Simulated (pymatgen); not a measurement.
# Site occupancy in a powder pattern: Sr for Ca in CaHg₂

CaHg₂ (space group P6/mmm, No. 191); a = 4.950 Å and c = 3.582 Å (computed by DFT). Kinematic patterns for X-rays of 0.7749 Å, with 5 %, 40 % and 50 % of the Ca atoms replaced at random by Sr. Each pattern is scaled to its strongest line.

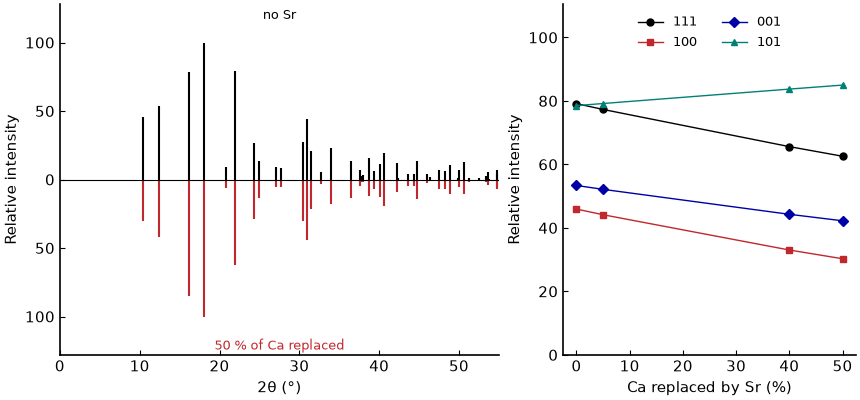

(111) at 21.94° changes most, from 79 % of the strongest line to 63 %. Sr has 38 electrons, Ca 20, so the site scatters X-rays more strongly, and lines in which it adds to or cancels the other atoms grow or fade. The cell was kept fixed, so the lines stay where they are; in a real solid solution the lattice constants would change too and shift them. The structure is taken as given: this run doesn't tell whether it is the form that the compound takes at room conditions.

Measured cost of the runs behind these results (pymatgen, X-ray powder pattern, CaHg2): 4 runs, 1.5 s each, on 1 thread of Intel Xeon Platinum 8488C (Sapphire Rapids), shared host.
